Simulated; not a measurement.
# What other settings do to the phonons of LiMg (R-3m)

Wanted: the effect of changed and faulty phonon settings on LiMg (R-3m).

Program: an electronic-structure code. Level of theory: DFT PBEsol, scalar-relativistic, plane waves, norm-conserving pseudopotentials. Results are calculated unless marked as measured.

### Step 1. The structure

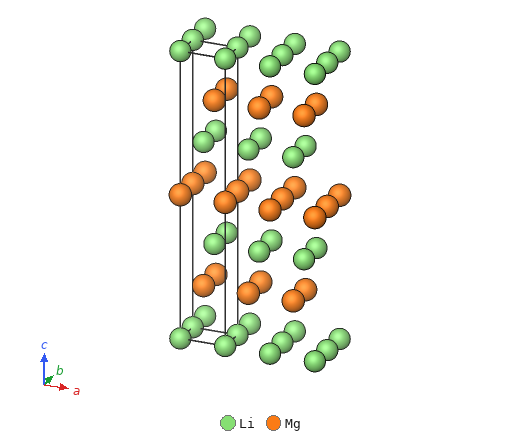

The cell as given, slightly off an axis (lithium green, magnesium orange). 3×2×1 cells are drawn. This picture shows the conventional cell, with its axes. Some periodic images of atoms are drawn too.

### Step 2. Zone-centre response

The cell comes from relaxations at this level that are not shown. The zone centre is the only wavevector solved here; it holds the modes that light can see, as far as symmetry allows. No field response is asked, since the mesh shows no gap.

File input.yaml:

```yaml
crystal:
  lattice:
    - [1.5484913973, 0.8940219251, 5.0177826427]
    - [-1.5484913973, 0.8940219251, 5.0177826427]
    - [0.0, -1.7880438502, 5.0177826427]
  atoms:
    - { symbol: Li, position: [0.0, 0.0, 0.0] }
    - { symbol: Mg, position: [0.5, 0.5, 0.5] }
kpoints:
  mp_grid: { grid: [15, 15, 15] }
hamiltonian:
  xc: pbesol
  pseudopotentials: { kind: nc }
scf:
  occupations: { method: methfessel_paxton, width: 0.15 }
output:
  eigenvalues: true
phonons:
  method: dfpt
```

Command:

```
$ dft run input.yaml --threads 4 --pin off --max-ram 7168MiB --backend cpu --events-out ev --progress --plain --runs-dir out
```

Numbers of over 12 decimals in the logs are rounded to 6 here.

Output:

```text
Engine: dft, aarch64-unknown-linux-gnu
Pseudopotentials: kind: nc
Pseudopotential: Li, nc, valence charge 3, recommended cutoff 1006.821291 eV (normal), Li.nc.paw (PseudoDojo's, or run here from an input of PseudoDojo's: the run reads no file of this project's for it)
Pseudopotential: Mg, nc, valence charge 10, recommended cutoff 1142.878222 eV (normal), Mg.nc.paw (PseudoDojo's, or run here from an input of PseudoDojo's: the run reads no file of this project's for it)
Functional definition: PBEsol
  exchange = pbesol_x
  correlation = pbesol_c
Crystal: 2 atoms, lattice volume = 41.679 Å³
Basis set: ecut = 1142.878222 eV, 3663 PW (Γ), exchange–correlation on 120×120×120 points (8 copies of the dense FFT grid, shifted against one another)
Bands: 11, of which v1, the nominal top of the filled ones, is band 7 counted from 1 (6 counted from 0)
Symmetry: 12 space group operations
k-points: 904 of 3375 (irreducible under 2 space group operations, time reversal used)
Non-local potential: Li, projectors of the file, l = 0: 2, l = 1: 2
Non-local potential: Mg, projectors of the file, l = 0: 2, l = 1: 2
Initial density: superposition of atomic densities (chi_scale 0.1, normalization cell, long waves kept (reshape's long-wave potential 0.00 eV rms))
Initial wavefunctions: pseudopotential atomic-orbital guess
Functional: x = pbesol(κ = 0.804, μ = 0.123457), c = pbesol(β = 0.046)
SCF iter   1: F=—  HF=-1808.707347 eV  |F-HF|=—  |Δ(HF+E_count)|=         —  Δρ=1.77e-2  dr2=5.31e-1  ethr=3.10e-3  ⟨swp⟩=5.9  Hψ=69079  notcnv=0
preconditioner: auto → none  [metal: Δε(μ)=0.031 eV  Ē_g=7.347 eV  σ=0.150 eV  W_gap=0.17  n_scr=2 (ndim 8)  ℏωp=10.0 eV  f_vac=0.000  D(μ)=0.68/eV (n_scr^D=2)  sad-step TF]
SCF iter   2: F=—  HF=-1808.620730 eV  |F-HF|=—  |Δ(HF+E_count)|=   8.66e-2  S|Δr|=    0.00e0  Δρ=1.20e-2  dr2=2.55e-1  ethr=3.10e-3  ⟨swp⟩=1.0  Hψ=17178  notcnv=0
SCF iter   3: F=—  HF=-1808.538667 eV  |F-HF|=—  |Δ(HF+E_count)|=   8.21e-2  S|Δr|=    0.00e0  Δρ=2.25e-3  dr2=8.11e-3  ethr=1.96e-3  ⟨swp⟩=2.0  Hψ=14645  notcnv=0  defer=6
SCF iter   4: F=—  HF=-1808.536219 eV  |F-HF|=—  |Δ(HF+E_count)|=   2.45e-3  S|Δr|=    0.00e0  Δρ=4.42e-4  dr2=2.93e-5  ethr=6.24e-5  ⟨swp⟩=1.7  Hψ=12569  notcnv=0  defer=6
SCF iter   5: F=—  HF=-1808.536230 eV  |F-HF|=—  |Δ(HF+E_count)|=   1.18e-5  S|Δr|=    0.00e0  Δρ=9.87e-5  dr2=3.40e-6  ethr=2.25e-7  ⟨swp⟩=2.3  Hψ=13107  notcnv=0  defer=6
SCF iter   6: F=—  HF=-1808.536230 eV  |F-HF|=—  |Δ(HF+E_count)|=   7.94e-7  S|Δr|=    0.00e0  Δρ=1.29e-5  dr2=1.78e-8  ethr=2.61e-8  ⟨swp⟩=2.5  Hψ=15539  notcnv=0  defer=6
SCF iter   7: F=—  HF=-1808.536183 eV  |F-HF|=—  |Δ(HF+E_count)|=   4.70e-5  S|Δr|=    0.00e0  Δρ=2.94e-6  dr2=1.03e-9  ethr=1.37e-10  ⟨swp⟩=2.0  Hψ=15360  notcnv=0  defer=176
SCF iter   8: F=—  HF=-1808.536183 eV  |F-HF|=—  |Δ(HF+E_count)|=  3.15e-10  S|Δr|=    0.00e0  Δρ=7.05e-7  dr2=7.51e-11  ethr=7.96e-12  ⟨swp⟩=2.7  Hψ=15846  notcnv=0  defer=176
SCF iter   9: F=-1808.536183 eV  HF=-1808.536183 eV  |F-HF|=1.36e-12  |Δ(HF+E_count)|=  2.86e-11  S|Δr|=    0.00e0  Δρ=4.48e-8  dr2=2.23e-13  ethr=1.00e-12  ⟨swp⟩=8.0  Hψ=49644  notcnv=0
SCF 1 converged in 9 iterations: F = -1808.536183 eV  dr2 = 2.23e-13
DFPT response loops at Γ: preconditioner auto → Kerker (q_TF=auto, 2.247 Å⁻¹) (partly filled bands, converged f_vac=0.000); β = 1.00, the filter's whole step (`scf.mixing.beta` (0.50) is not read by the response loops under this deck's `scf.mixing.preconditioner`; to damp them name `kerker` or `kerker_dos`, under which they read `scf.mixing.beta`, and type it under 1.00, their step now; both keys bind the ground state too); Broyden in place of MSR1
SCF converged after 9 iterations
Stability not checked: this state was not tested for a lower state beside it, because cold or Methfessel-Paxton smearing, or corrected tetrahedra, fill the levels in a way that the test cannot read (fill_not_monotonic; see scf.lower_state_search)
Free energy (F): -1808.536183 eV
Harris-Foulkes:  -1808.536183 eV  (|F-HF|=1.36e-12)
Internal energy: -1808.536235 eV  (E = F + TS)
E sigma→0 (E₀):  -1808.536196 eV
Entropy (-TS):   0.000052 eV (0.026 meV/atom)
Fermi energy:    3.481504 eV
--- Per-component energies (eV) ---
  E_band       = -459.253403
  E_kinetic    = 1063.021635
  E_local      = -2006.314169  (includes V_loc(G=0)·N_el)
  E_nonlocal   = -616.076717
  E_hartree    = 716.955574
  E_xc         = -255.927166
  E_vxc        = -333.795282  (∫ρ·V_xc dr)
  E_ewald      = -710.195391
  E_smearing   = 0.000052  (= −TS)
  E_closure    = 0.000000  (closes the sum)
  Σ components = -1808.536183   (vs F -1808.536183, Δ=0.00e0)
--- Band table (eV; the first three rows and the last of 904) ---
  k-point 0: bands = [... 3 lower, -39.0425, -39.0425, -2.2563, 2.6709, 4.7027, 16.0285, 16.0285, 16.5423]
  k-point 1: bands = [... 3 lower, -39.0440, -39.0429, -2.1665, 2.7364, 4.7873, 14.6749, 15.4050, 16.0219]
  k-point 2: bands = [... 3 lower, -39.0482, -39.0439, -1.8977, 2.9326, 5.0366, 12.6281, 14.5984, 14.6466]
  k-point 903: bands = [... 3 lower, -39.0440, -39.0429, -1.6766, 0.5863, 9.5640, 11.1700, 14.2713, 14.7953]
--- Phonons (Γ-DFPT): 4 representative perturbations + reference, on 904 of 3375 k-points (Σ response iterations 15) ---
  k mesh reduced under 2 symmetry operations, with k and −k counted as one. Each operation leaves every solved perturbation unchanged. A smaller set is not used because it would not reduce the number of displacements times k-points to solve
  ASR residual: 5.139e-3 → 0.000e0 eV/Å²; symmetrization residual: 8.421e-6 eV/Å²
  ASR residual per site (eV/Å²): 2.19e-5 5.14e-3
  Γ frequencies (cm⁻¹): 0.00 0.00 0.00 155.74 155.74 321.62
  non-analytic LO–TO correction: not included (Born effective charges unavailable; polar crystals: no LO–TO splitting at Γ)
```

Elapsed: 3.6 min, on 4 threads of Arm Neoverse V1, shared host; peak memory 3 GiB; 14 min of CPU time.

This step gave:

- volume per atom: 20.84 Å³
- gap on the k-mesh: 0 eV
- sum-rule residual before enforcement: 0.005139 eV/Å²
- point group: -3m
- highest optical mode at the zone centre (no LO-TO term): 321.6 cm⁻¹
- lowest optical zone-centre mode: 155.7 cm⁻¹

Patterns of degenerate modes are one choice out of their space. The modes at Γ (shares of kinetic energy by element, %):

| mode | frequency (cm⁻¹) | symmetry | Li % | Mg % |
| --- | --- | --- | --- | --- |
| 1 | 0.0 | acoustic | 22 | 78 |
| 2 | 0.0 | acoustic | 22 | 78 |
| 3 | 0.0 | acoustic | 22 | 78 |
| 4 | 155.7 | Eu | 78 | 22 |
| 5 | 155.7 | Eu | 78 | 22 |
| 6 | 321.6 | A2u | 78 | 22 |

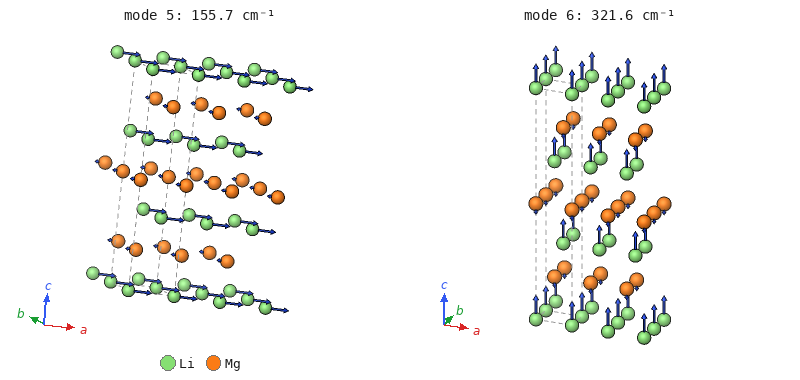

Displacement patterns of modes 5 and 6 at Γ; arrows are exaggerated. 3×2×1 conventional cells are drawn. Some periodic images of atoms are drawn too.

Before it was imposed, the acoustic sum rule was missed by 0.0051 eV/Å². Small misses are needed for a sound result but don't prove that mesh and cutoff are converged. The lowest optical mode is real, 156 cm⁻¹.

### Step 3. Test: one atom moved

The change under test: one atom moved. Away from rest the second derivatives are not those of a minimum. Against the base run the input also has a cap on SCF iterations.

input.yaml, the sections that differ from step 2:

```yaml
crystal:
  lattice:
    - [1.5484913973, 0.8940219251, 5.0177826427]
    - [-1.5484913973, 0.8940219251, 5.0177826427]
    - [0.0, -1.7880438502, 5.0177826427]
  atoms:
    - { symbol: Li, position: [0.0258315933, -0.0258315933, 0.0] }
    - { symbol: Mg, position: [0.5, 0.5, 0.5] }
scf:
  occupations: { method: methfessel_paxton, width: 0.15 }
  max_iter: 80
# kpoints, hamiltonian, output, phonons: as in step 2
```

Output:

```text
zone centre: on kpoints.mp_grid the ground state, and the responses unless they are solved on pairs of k-points, stand on 904 of the mesh's 3375 k-points, reduced under 2 symmetry operations, with k and −k counted as one. Each operation leaves every solved displacement unchanged or reverses it
[...]
Crystal: 2 atoms, lattice volume = 41.679 Å³
Basis set: ecut = 1142.878222 eV, 3663 PW (Γ), exchange–correlation on 120×120×120 points (8 copies of the dense FFT grid, shifted against one another)
Bands: 11, of which v1, the nominal top of the filled ones, is band 7 counted from 1 (6 counted from 0)
Symmetry: 2 space group operations
k-points: 904 of 3375 (time reversal used)
[...]
SCF iter   1: F=—  HF=-1808.705827 eV  |F-HF|=—  |Δ(HF+E_count)|=         —  Δρ=1.77e-2  dr2=5.31e-1  ethr=3.10e-3  ⟨swp⟩=5.9  Hψ=69164  notcnv=0
[...]
SCF iter   9: F=-1808.534645 eV  HF=-1808.534645 eV  |F-HF|=0.00e0  |Δ(HF+E_count)|=  2.91e-11  S|Δr|=    0.00e0  Δρ=4.58e-8  dr2=2.24e-13  ethr=1.00e-12  ⟨swp⟩=8.0  Hψ=49591  notcnv=0
SCF 1 converged in 9 iterations: F = -1808.534645 eV  dr2 = 2.24e-13
[...]
SCF converged after 9 iterations
[...]
Free energy (F): -1808.534645 eV
[...]
Internal energy: -1808.534698 eV  (E = F + TS)
E sigma→0 (E₀):  -1808.534658 eV
Entropy (-TS):   0.000052 eV (0.026 meV/atom)
Fermi energy:    3.481933 eV
[...]
--- Band table (eV; the first three rows and the last of 904) ---
  k-point 0: bands = [... 3 lower, -39.0430, -39.0429, -2.2563, 2.6704, 4.7030, 16.0213, 16.0235, 16.5449]
  k-point 1: bands = [... 3 lower, -39.0444, -39.0433, -2.1665, 2.7360, 4.7876, 14.6738, 15.4069, 16.0178]
  k-point 2: bands = [... 3 lower, -39.0486, -39.0444, -1.8977, 2.9323, 5.0367, 12.6283, 14.5784, 14.6709]
  k-point 903: bands = [... 3 lower, -39.0444, -39.0433, -1.6767, 0.5865, 9.5626, 11.1694, 14.2749, 14.7978]
[...]
ASR residual: 5.143e-3 → 0.000e0 eV/Å²; symmetrization residual: 6.402e-6 eV/Å²
  ASR residual per site (eV/Å²): 1.96e-5 5.14e-3
  Γ frequencies (cm⁻¹): 0.00 0.00 0.00 154.73 155.40 322.22
[...]
```

The job ended after 5.2 min (4 threads; peak memory 3 GiB).

The run finished. A setting was moved off its sound value on purpose, so it serves as a test and not as the result.

The fault put into the input: an atom off its rest position.

### Step 4. Test: first element's mass doubled

The change under test: first element's mass doubled. Force constants stay, and frequencies scale with the masses. Against the base run the input also has a 2×2×2 q mesh and a 16×16×16 k mesh.

File input.yaml:

```yaml
crystal:
  lattice:
    - [1.5484913973, 0.8940219251, 5.0177826427]
    - [-1.5484913973, 0.8940219251, 5.0177826427]
    - [0.0, -1.7880438502, 5.0177826427]
  atoms:
    - { symbol: Li, position: [0.0, 0.0, 0.0] }
    - { symbol: Mg, position: [0.5, 0.5, 0.5] }
kpoints:
  mp_grid: { grid: [16, 16, 16] }
hamiltonian:
  xc: pbesol
  pseudopotentials: { kind: nc }
scf:
  occupations: { method: methfessel_paxton, width: 0.15 }
output:
  eigenvalues: true
phonons:
  method: dfpt
  qmesh: [2, 2, 2]
  temperatures: { t_max: 1000, t_step: 50 }
  qpath:
    path:
      - [[0.0, 0.0, 0.0], [0.5, 0.5, 0.5], [0.81217013, 0.18782987, 0.5]]
      - [[0.5, -0.18782987, 0.18782987], [0.5, 0.0, 0.0], [0.0, 0.0, 0.0], [0.34391493, -0.34391493, 0.0]]
      - [[0.65608507, 0.0, 0.34391493], [0.5, 0.0, 0.5], [0.0, 0.0, 0.0]]
    npoints: 10
  masses: [{ species: Li, mass: 13.88 }]
```

Output:

```text
Engine: dft, aarch64-unknown-linux-gnu
Pseudopotentials: kind: nc
Pseudopotential: Li, nc, valence charge 3, recommended cutoff 1006.821291 eV (normal), Li.nc.paw (PseudoDojo's, or run here from an input of PseudoDojo's: the run reads no file of this project's for it)
Pseudopotential: Mg, nc, valence charge 10, recommended cutoff 1142.878222 eV (normal), Mg.nc.paw (PseudoDojo's, or run here from an input of PseudoDojo's: the run reads no file of this project's for it)
Functional definition: PBEsol
  exchange = pbesol_x
  correlation = pbesol_c
Crystal: 2 atoms, lattice volume = 41.679 Å³
Basis set: ecut = 1142.878222 eV, 3663 PW (Γ), exchange–correlation on 120×120×120 points (8 copies of the dense FFT grid, shifted against one another)
Bands: 11, of which v1, the nominal top of the filled ones, is band 7 counted from 1 (6 counted from 0)
Symmetry: 12 space group operations
k-points: 417 of 4096
Non-local potential: Li, projectors of the file, l = 0: 2, l = 1: 2
Non-local potential: Mg, projectors of the file, l = 0: 2, l = 1: 2
Initial density: superposition of atomic densities (chi_scale 0.1, normalization cell, long waves kept (reshape's long-wave potential 0.00 eV rms))
Initial wavefunctions: pseudopotential atomic-orbital guess
Functional: x = pbesol(κ = 0.804, μ = 0.123457), c = pbesol(β = 0.046)
SCF iter   1: F=—  HF=-1808.702504 eV  |F-HF|=—  |Δ(HF+E_count)|=         —  Δρ=1.77e-2  dr2=5.30e-1  ethr=3.10e-3  ⟨swp⟩=5.9  Hψ=31898  notcnv=0
preconditioner: auto → none  [metal: Δε(μ)=0.004 eV  Ē_g=7.344 eV  σ=0.150 eV  W_gap=0.02  n_scr=2 (ndim 8)  ℏωp=10.0 eV  f_vac=0.000  D(μ)=0.97/eV (n_scr^D=2)  sad-step TF]
SCF iter   2: F=—  HF=-1808.615832 eV  |F-HF|=—  |Δ(HF+E_count)|=   8.67e-2  S|Δr|=    0.00e0  Δρ=1.21e-2  dr2=2.56e-1  ethr=3.10e-3  ⟨swp⟩=1.0  Hψ=7923  notcnv=0
SCF iter   3: F=—  HF=-1808.533801 eV  |F-HF|=—  |Δ(HF+E_count)|=   8.20e-2  S|Δr|=    0.00e0  Δρ=2.22e-3  dr2=7.55e-3  ethr=1.97e-3  ⟨swp⟩=2.1  Hψ=6682  notcnv=0  defer=8
SCF iter   4: F=—  HF=-1808.531541 eV  |F-HF|=—  |Δ(HF+E_count)|=   2.26e-3  S|Δr|=    0.00e0  Δρ=4.62e-4  dr2=2.36e-5  ethr=5.81e-5  ⟨swp⟩=1.7  Hψ=6001  notcnv=0  defer=8
SCF iter   5: F=—  HF=-1808.531554 eV  |F-HF|=—  |Δ(HF+E_count)|=   1.29e-5  S|Δr|=    0.00e0  Δρ=1.27e-4  dr2=3.66e-6  ethr=1.82e-7  ⟨swp⟩=2.6  Hψ=7293  notcnv=0  defer=8
SCF iter   6: F=—  HF=-1808.531553 eV  |F-HF|=—  |Δ(HF+E_count)|=   1.53e-6  S|Δr|=    0.00e0  Δρ=2.72e-5  dr2=8.58e-8  ethr=2.82e-8  ⟨swp⟩=2.1  Hψ=7049  notcnv=0  defer=8
SCF iter   7: F=—  HF=-1808.531506 eV  |F-HF|=—  |Δ(HF+E_count)|=   4.70e-5  S|Δr|=    0.00e0  Δρ=1.78e-6  dr2=4.19e-10  ethr=6.60e-10  ⟨swp⟩=2.0  Hψ=6966  notcnv=0  defer=83
SCF iter   8: F=—  HF=-1808.531506 eV  |F-HF|=—  |Δ(HF+E_count)|=  2.42e-10  S|Δr|=    0.00e0  Δρ=9.13e-7  dr2=1.01e-10  ethr=3.22e-12  ⟨swp⟩=2.6  Hψ=7074  notcnv=0  defer=83
SCF iter   9: F=-1808.531506 eV  HF=-1808.531506 eV  |F-HF|=1.36e-12  |Δ(HF+E_count)|=  4.66e-11  S|Δr|=    0.00e0  Δρ=3.86e-8  dr2=2.61e-13  ethr=1.00e-12  ⟨swp⟩=6.4  Hψ=21720  notcnv=0
SCF 1 converged in 9 iterations: F = -1808.531506 eV  dr2 = 2.61e-13
phonons: the bands overlap, so this run is a metal and interpolates without the dipole-dipole term. If the crystal is really an insulator or semiconductor, its LO-TO splitting is missing
NSCF: frozen V_eff on 417 k-points
NSCF: frozen V_eff on 1098 k-points
DFPT response loops at q = (0, 0, 0) (fractional): preconditioner auto → Kerker (q_TF=auto, 2.247 Å⁻¹) (partly filled bands, converged f_vac=0.000); β = 1.00, the filter's whole step (`scf.mixing.beta` (0.50) is not read by the response loops under this deck's `scf.mixing.preconditioner`; to damp them name `kerker` or `kerker_dos`, under which they read `scf.mixing.beta`, and type it under 1.00, their step now; both keys bind the ground state too); Broyden in place of MSR1
NSCF: frozen V_eff on 2196 k-points
DFPT response loops at q = (0, 0, -0.5) (fractional): mixed as the last ones told, above
```

Run time: 6.5 min. Hardware: 4 threads; peak memory 3.9 GiB.

The run was cut off at the time limit after its SCF cycle had converged; no result of it is taken.

The program's message: “Warning: RAYON_NUM_THREADS=4 ignor”

### Step 5. Test: Gaussian smearing 0.3 eV

The change under test: Gaussian smearing 0.3 eV. Smearing changes how the states near the Fermi level or the gap screen a displacement. Against the base run the input also has a 2×2×2 q mesh and a 16×16×16 k mesh.

Changes to input.yaml since step 4:

```diff
@@ -14,3 +14,3 @@
 scf:
-  occupations: { method: methfessel_paxton, width: 0.15 }
+  occupations: { method: gaussian, width: 0.3 }
 output:
@@ -27,2 +27 @@
     npoints: 10
-  masses: [{ species: Li, mass: 13.88 }]
```

Output:

```text
Engine: dft, aarch64-unknown-linux-gnu
Pseudopotentials: kind: nc
Pseudopotential: Li, nc, valence charge 3, recommended cutoff 1006.821291 eV (normal), Li.nc.paw (PseudoDojo's, or run here from an input of PseudoDojo's: the run reads no file of this project's for it)
Pseudopotential: Mg, nc, valence charge 10, recommended cutoff 1142.878222 eV (normal), Mg.nc.paw (PseudoDojo's, or run here from an input of PseudoDojo's: the run reads no file of this project's for it)
Functional definition: PBEsol
  exchange = pbesol_x
  correlation = pbesol_c
Crystal: 2 atoms, lattice volume = 41.679 Å³
Basis set: ecut = 1142.878222 eV, 3663 PW (Γ), exchange–correlation on 120×120×120 points (8 copies of the dense FFT grid, shifted against one another)
Bands: 11, of which v1, the nominal top of the filled ones, is band 7 counted from 1 (6 counted from 0)
Symmetry: 12 space group operations
k-points: 417 of 4096
Non-local potential: Li, projectors of the file, l = 0: 2, l = 1: 2
Non-local potential: Mg, projectors of the file, l = 0: 2, l = 1: 2
Initial density: superposition of atomic densities (chi_scale 0.1, normalization cell, long waves kept (reshape's long-wave potential 0.00 eV rms))
Initial wavefunctions: pseudopotential atomic-orbital guess
Functional: x = pbesol(κ = 0.804, μ = 0.123457), c = pbesol(β = 0.046)
SCF iter   1: F=—  HF=-1808.721787 eV  |F-HF|=—  |Δ(HF+E_count)|=         —  Δρ=1.77e-2  dr2=5.29e-1  ethr=3.10e-3  ⟨swp⟩=5.1  Hψ=29501  notcnv=0
preconditioner: auto → none  [metal: Δε(μ)=0.004 eV  Ē_g=7.343 eV  σ=0.300 eV  W_gap=0.01  n_scr=2 (ndim 8)  ℏωp=10.0 eV  f_vac=0.000  D(μ)=0.81/eV (n_scr^D=2)  sad-step TF]
SCF iter   2: F=—  HF=-1808.635334 eV  |F-HF|=—  |Δ(HF+E_count)|=   8.65e-2  Δρ=1.20e-2  dr2=2.54e-1  ethr=3.10e-3  ⟨swp⟩=1.0  Hψ=7923  notcnv=0
SCF iter   3: F=—  HF=-1808.554020 eV  |F-HF|=—  |Δ(HF+E_count)|=   8.13e-2  Δρ=2.19e-3  dr2=7.61e-3  ethr=1.95e-3  ⟨swp⟩=1.8  Hψ=5357  notcnv=0
SCF iter   4: F=—  HF=-1808.551721 eV  |F-HF|=—  |Δ(HF+E_count)|=   2.30e-3  Δρ=4.34e-4  dr2=2.21e-5  ethr=5.85e-5  ⟨swp⟩=1.7  Hψ=6026  notcnv=0
SCF iter   5: F=—  HF=-1808.551731 eV  |F-HF|=—  |Δ(HF+E_count)|=   9.32e-6  Δρ=1.17e-4  dr2=3.96e-6  ethr=1.70e-7  ⟨swp⟩=2.7  Hψ=7376  notcnv=0
SCF iter   6: F=—  HF=-1808.551727 eV  |F-HF|=—  |Δ(HF+E_count)|=   3.25e-6  Δρ=2.27e-5  dr2=6.03e-8  ethr=3.05e-8  ⟨swp⟩=2.5  Hψ=7124  notcnv=0
SCF iter   7: F=—  HF=-1808.551684 eV  |F-HF|=—  |Δ(HF+E_count)|=   4.36e-5  Δρ=2.22e-6  dr2=7.98e-10  ethr=4.64e-10  ⟨swp⟩=2.1  Hψ=6865  notcnv=0  defer=17
SCF iter   8: F=—  HF=-1808.551684 eV  |F-HF|=—  |Δ(HF+E_count)|=  3.62e-11  Δρ=1.17e-6  dr2=1.73e-10  ethr=6.14e-12  ⟨swp⟩=1.9  Hψ=5102  notcnv=0  defer=17
SCF iter   9: F=-1808.551684 eV  HF=-1808.551684 eV  |F-HF|=4.55e-13  |Δ(HF+E_count)|=  8.23e-11  Δρ=2.28e-8  dr2=1.04e-13  ethr=1.00e-12  ⟨swp⟩=5.7  Hψ=22968  notcnv=0
SCF 1 converged in 9 iterations: F = -1808.551684 eV  dr2 = 1.04e-13
phonons: the bands overlap, so this run is a metal and interpolates without the dipole-dipole term. If the crystal is really an insulator or semiconductor, its LO-TO splitting is missing
NSCF: frozen V_eff on 417 k-points
NSCF: frozen V_eff on 1098 k-points
DFPT response loops at q = (0, 0, 0) (fractional): preconditioner auto → Kerker (q_TF=auto, 2.247 Å⁻¹) (partly filled bands, converged f_vac=0.000); β = 1.00, the filter's whole step (`scf.mixing.beta` (0.50) is not read by the response loops under this deck's `scf.mixing.preconditioner`; to damp them name `kerker` or `kerker_dos`, under which they read `scf.mixing.beta`, and type it under 1.00, their step now; both keys bind the ground state too); Broyden in place of MSR1
NSCF: frozen V_eff on 2196 k-points
DFPT response loops at q = (0, 0, -0.5) (fractional): mixed as the last ones told, above
NSCF: frozen V_eff on 4104 k-points
DFPT response loops at q = (0, -0.5, -0.5) (fractional): mixed as the last ones told, above
phonons.qmesh, q = [0.0000, -0.5000, -0.5000]: its response loops start from zero, take more passes and end by a threshold: the memory limit or budget leaves too little room for the subspace of the ground state's own states beside the solves, or none could be made (phonons.method)
```

Elapsed: 6.5 min, on 4 threads; peak memory 5.9 GiB.

The run was cut off at the time limit after its SCF cycle had converged; no result of it is taken.

The program's message: “Warning: RAYON_NUM_THREADS=4 ignor”

(Part 1 of 2 ends here.)

[Logs are printed without paths, hosts, clocks, repeated set-up lines and the standing remarks that a program may print on its own settings, such as how far it seeks lower states.]

[Hosts, paths, dates, database ids (printed as entryN), source tags and the programs' standing remarks are cut or masked in the printed files.]
